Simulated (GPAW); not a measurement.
# The Si K absorption edge of WSi₂: what the core hole does

WSi₂, tetragonal, space group I4/mmm (No. 139); a = 3.214 Å and c = 7.830 Å. Nearest to the absorbing atom are nine Si at 2.59 to 3.21 Å and five W at 2.62 Å. The Si K edge was computed with PBE in GPAW, from dipole transitions into the empty bands. Each line is drawn as a Gaussian of 0.9 eV full width that widens to 3.5 eV at 25 eV.

Both curves are for the same site and scaled to the same mean over the first 20 eV, so a change of the whole doesn't show. Each counts energy from its own Fermi level.

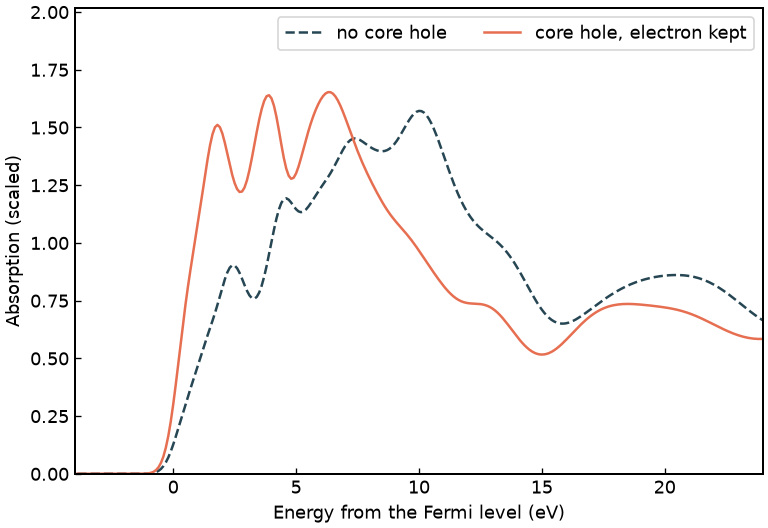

With the hole, the first 6 eV of the scaled curve hold 1.6 times the weight that they hold without it. Point by point the curves differ by up to 49 % of the greatest height. One expects this: the hole pulls the empty states of its own atom down. The holes repeat every 7.8 Å, close enough that they may still act on each other.

Run times and hardware (GPAW, PBE, Si2W, cutoff 430 eV), all on 4 MPI ranks of Arm Neoverse V2, shared host:

| run | atoms | k-mesh | spectrum's k-mesh | empty bands | core hole | wall time |
| --- | --- | --- | --- | --- | --- | --- |
| SCF | 3 | 11×11×11 | – | – | – | 14 s |
| core-level spectrum | 3 | 15×15×15 | 13×13×13 | 32 | – | 100 s |
| core-level spectrum | 27 | 4×4×4 | 5×5×5 | 264 | XCH | 12 min |
